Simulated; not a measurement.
# Lu_Mg in MgO (Fm-3m), charge +1, part 2 of 2

Wanted: the geometry of Lu_Mg at charge +1 in MgO (Fm-3m), and the states that it brings. We take a cell of 54 host atoms with 1 Mg taken out and 1 Lu put in.

Plane-wave PAW DFT, r2SCAN; relaxation and single points of a defect supercell at fixed charge in a uniform background.

So far: The structure; Relaxation, r2SCAN.

## 3. Single point on the relaxed structure

Level of this step: plane-wave PAW DFT, r2SCAN; single point of a charged defect supercell on the structure relaxed with r2SCAN; PAW set soft_1.

The relaxed structure is kept and the sampling changed to a 2×2×2 shifted mesh. This run also reports how far each state near the gap is spread.

The sampling is now a 2×2×2 shifted mesh.

qp1.point/input.yaml reads:

```yaml
crystal:
  checkpoint: "../qp1.relax.run"
  host: checkpoint
total_charge: 1
basis:
  ecutwfc: 500
  xc_grid: 2
hamiltonian:
  xc: r2scan
  pseudopotentials: { kind: paw, paw: { folder: soft_1 } }
kpoints:
  mp_grid: { grid: [2, 2, 2], shift: [0.5, 0.5, 0.5] }
scf:
  occupations: { method: fermi_dirac, width: 0.01 }
  max_iter: 100
output:
  forces: true
  eigenvalues: true
  charged_corrections:
    epsilon: 3.24
    static_epsilon: 10.37
    defect_position: [0.666667, 0.666667, 0.333333]
  eigenstates: { localisation: true }
  populations: true
  band_densities: [{ bands: [v1, v1] }, { bands: [c1, c1] }]
  write_density: true
  write_potential: true
  volumetric_format: npy
checkpoint:
  read: "../qp1.relax.run"
  write: "../qp1.point.run"
  compress: false
  write_wavefunctions: false
  write_every: 100000
```

The run is started by

```console
> dft run input.yaml --threads 4 --pin off --max-ram 7536MiB --backend cpu --events-out ev --progress --plain --runs-dir out
```

Numbers of over 12 decimals in the logs are rounded to 6 here.

What it wrote:

```text
[...]
crystal.checkpoint: the structure is that of <dir>, a `relax` run, at its step 4: its result, under r2scan at a charge of 1 e; 54 atoms read, 0 with a starting moment; crystal.structure_sha256 for this input is
Lu: projections on atomic orbitals take those of the free atom [Kr 4d10] 4f14 5s2 5p6 5d1 6s2, of charge +0.00 (hamiltonian.pseudopotentials.projection_atoms); the dataset's partial waves leave at most 4.6e-5 of an orbital's norm unspanned inside its sphere
[...]
Crystal: 54 atoms, lattice volume = 502.776 Å³
Basis set: ecut = 500 eV, 12675 PW (Γ), exchange–correlation on 144×144×144 points (8 copies of the dense FFT grid, shifted against one another)
Bands: 277, of which v1, the nominal top of the filled ones, is band 223 counted from 1 (222 counted from 0)
Symmetry: 1 space group operations
[...]
k-points: 4 of 8 (time reversal used)
[...]
SCF iter   7: F=-80284.370531 eV  HF=-80284.370531 eV  |F-HF|=2.69e-8  |Δ(HF+E_count)|=   8.54e-8  Δρ=4.74e-6  dr2=5.49e-8  dr2_τ=7.97e-9  ethr=2.24e-11  ⟨swp⟩=8.5  Hψ=6050  notcnv=0
SCF 1 converged in 7 iterations: F = -80284.370531 eV  dr2 = 5.49e-8
[...]
SCF converged after 7 iterations
Free energy (F): -80284.370531 eV
[...]
Internal energy: -80284.370531 eV  (E = F + TS)
E sigma→0 (E₀):  -80284.370531 eV
Fermi energy:    11.331045 eV
[...]
--- Forces (eV/Å), atoms counted from 1 ---
  atom   1  Mg     0.00041674    -0.00101985     0.00185823
  atom   2  O      0.00903681     0.00498205     0.00451575
  [... 18 atoms left out ...]
  atom  21  Mg    -0.00911259    -0.00453383    -0.00188699
  [... 6 atoms left out ...]
  atom  28  O     -0.00966935     0.00351266    -0.04813981
  [... 3 atoms left out ...]
  atom  32  O     -0.00811208    -0.03847656    -0.00196094
  atom  33  Mg    -0.00120056     0.00343200     0.01209469
  atom  34  O      0.04674110     0.01568791     0.00765497
  [... 9 atoms left out ...]
  atom  44  O     -0.04833054    -0.00703164    -0.00997333
  [... 1 atom left out ...]
  atom  46  O      0.00467991     0.04787854    -0.00625202
  [... 2 atoms left out ...]
  atom  49  Mg     0.00308835     0.00817117     0.00437776
  atom  50  O      0.01053821    -0.00353965     0.04967757
  atom  51  Lu     0.00315292    -0.00495729    -0.00012157
  [... 3 atoms left out ...]
  max |Σ_I F_I| component: 9.93e-3 eV/Å
--- Charged-cell corrections in eV (Makov–Payne, q = +1.000 e, ε = 3.240 of the electrons, 10.370 with the ions) ---
[...]
E_corr1          = +0.807157  (monopole, q²α_M/2εL)
  F Makov-Payne    = n/a  (the rows are of the electrons' constant alone; dft place-levels tells what screens the charge)
[...]
--- Band table (eV) ---
[...]
[... further k-points left out ...]
--- Löwdin populations: 54 sites ---
  site symbol       q [e]
     0     Mg      8.4306
     1      O      7.4211
  [... 18 atoms left out ...]
    20     Mg      8.4152
  [... 6 atoms left out ...]
    27      O      7.2095
  [... 3 atoms left out ...]
    31      O      7.2097
    32     Mg      8.4153
    33      O      7.2098
  [... 9 atoms left out ...]
    43      O      7.2093
  [... 1 atom left out ...]
    45      O      7.2096
  [... 2 atoms left out ...]
    48     Mg      8.4153
    49      O      7.2097
    50     Lu     24.3908
  [... 3 atoms left out ...]
  spilling = 0.007914 (of n_electrons = 446.000000)
--- Band densities, each state counted as filled ---
  window                                       electrons  max residual (eV)  cut levels
  bands: [v1, v1]                               2.000000             2.4e-9           1
  bands: [c1, c1]                               2.000000             1.7e-4           0
```

Elapsed: 64 s, on 4 threads of Arm Neoverse V1, shared host; peak memory 3.5 GiB.

Under r2SCAN at a 2×2×2 shifted mesh the largest force component on this structure is 0.05 eV/Å.

States next to the filling edge at the first k-point, on the run's own zero (eigenstates.tsv). The participation number counts the atoms that a state is spread over, of 54; bands count from 0.

```
spin  band  energy (eV)  occupation  participation  largest share on  share
both   217        7.802        2.00           19.2                O2   0.10
both   218        7.948        2.00           17.4              Lu51   0.16
both   219        7.948        2.00           17.4              Lu51   0.16
both   220        7.980        2.00            5.7              Lu51   0.39
both   221        8.265        2.00           20.7              Lu51   0.15
both   222        8.265        2.00           20.6              Lu51   0.15
both   223       14.390        0.00           53.4               O28   0.02
both   224       15.513        0.00            4.1              Lu51   0.47
both   225       15.534        0.00            3.9              Lu51   0.49
both   226       15.536        0.00            3.9              Lu51   0.49
both   227       16.346        0.00           52.7               O28   0.02
```

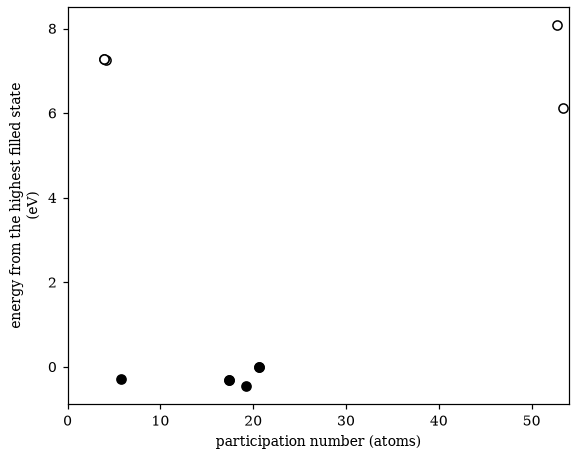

States next to the filling edge at the first k-point: energy against spread. Filled marks are occupied, open marks empty.

Under r2SCAN at the first k-point of a 2×2×2 shifted mesh, the highest filled state is spread over 21 of 54 atoms, and the lowest empty one, 6.13 eV above it, is spread over 53 of 54 atoms.

Löwdin populations of the atoms near the centre, and their excess over far atoms of the same element, which can also hold differences between inequivalent host sites (the log counts sites from 0):

```
atom  distance from the centre (Å)  electrons  excess
Lu51                          0.01     24.391       -
 O32                          2.15      7.210  -0.212
 O28                          2.16      7.209  -0.212
 O34                          2.16      7.210  -0.211
 O44                          2.16      7.209  -0.212
 O50                          2.16      7.210  -0.212
 O46                          2.16      7.210  -0.212
Mg33                          3.03      8.415  -0.017
```

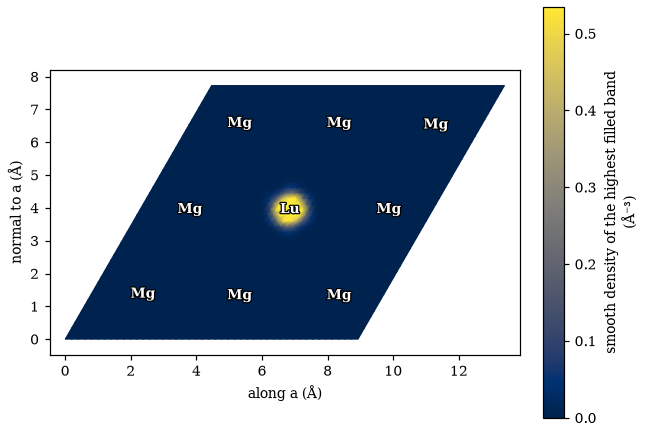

Smooth density of the highest filled band in the ac plane at fractional y = 0.667, through the centre, with atoms of Mg and Lu within 0.45 Å of it.

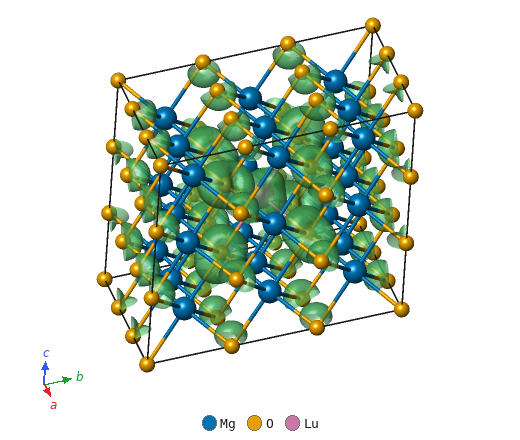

Surface of smooth density of the highest filled band = 0.013 Å⁻³, which holds about 70 % of the integral of its size. Bonds to atoms that aren't drawn are left out.

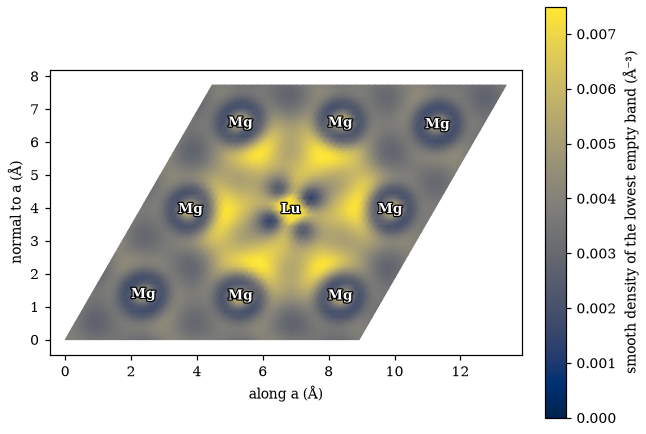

Smooth density of the lowest empty band in the ac plane at fractional y = 0.667, through the centre, with atoms of Mg and Lu within 0.45 Å of it.

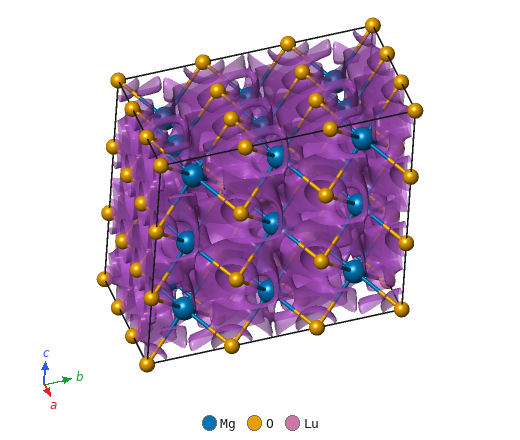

Surface of smooth density of the lowest empty band = 0.0036 Å⁻³, which holds about 70 % of the integral of its size. Bonds to atoms that aren't drawn are left out.

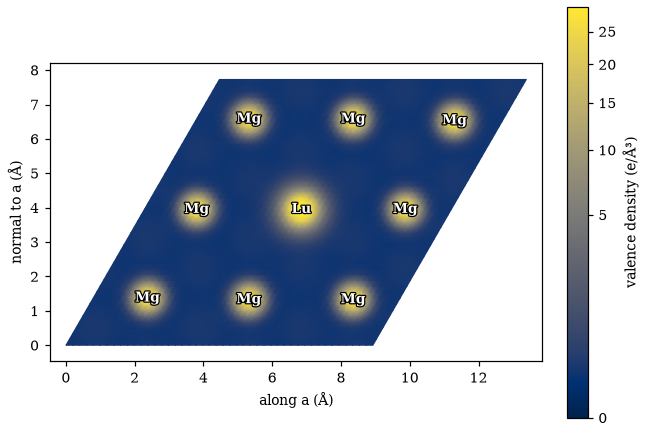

Valence density in the ac plane at fractional y = 0.667, through the centre, with atoms of Mg and Lu within 0.45 Å of it. It is the smooth field of the valence electrons, not physical close to the nuclei. The colour scale is stretched toward low values.

## 4. Outcome

```yaml
charge: +1
total_moment: none, the run has no spin polarisation
energy_gained_in_the_first_finished_relaxation_of_this_state_as_set_up: 1.27 eV, from the randomly displaced start
largest_displacement_from_the_ideal_sites: 0.06 Å
neighbours_of_lu51: O 2.16, O 2.16, O 2.16, O 2.16, O 2.16, O 2.16 Å
move_of_lu51_off_its_site: 0.00 Å
highest_filled_state_at_the_first_k_point: spread over 21 of 54 atoms
lowest_empty_state_at_the_first_k_point: 6.13 eV above it, spread over 53 of 54 atoms
```

**Reading.** At charge +1 the cell relaxes by 1.27 eV from its start (a figure that depends in part on that start) in its first finished relaxation; after the last one (r2SCAN) atoms stand up to 0.06 Å from the ideal sites; at the first k-point the highest filled state is spread over 21 of 54 atoms and the lowest empty one lies 6.13 eV above it. The energy fell by 1.272 eV from the randomly displaced start; against the sites as typed, Mg45 ends farthest off, by 0.06 Å, once the mean shift is taken out. Limits: the images are only 8.9 Å apart; r2SCAN makes the gap too small and tends to spread out bound carriers; spin–orbit coupling, which can matter with heavy atoms, is left out.

[Logs are printed without paths, hosts, clocks, repeated set-up lines and the standing remarks that a program may print on its own settings, such as how far it seeks lower states.]

[Hosts, paths, dates, database ids (printed as entryN), source tags and the programs' standing remarks are cut or masked in the printed files.]

[A defect's name tells the site on which it was built; relaxed atoms can leave that site.]

[For some hosts the program warned that the k-mesh of the response run may be too coarse for force constants and the static dielectric constant; such warnings are not shown here.]
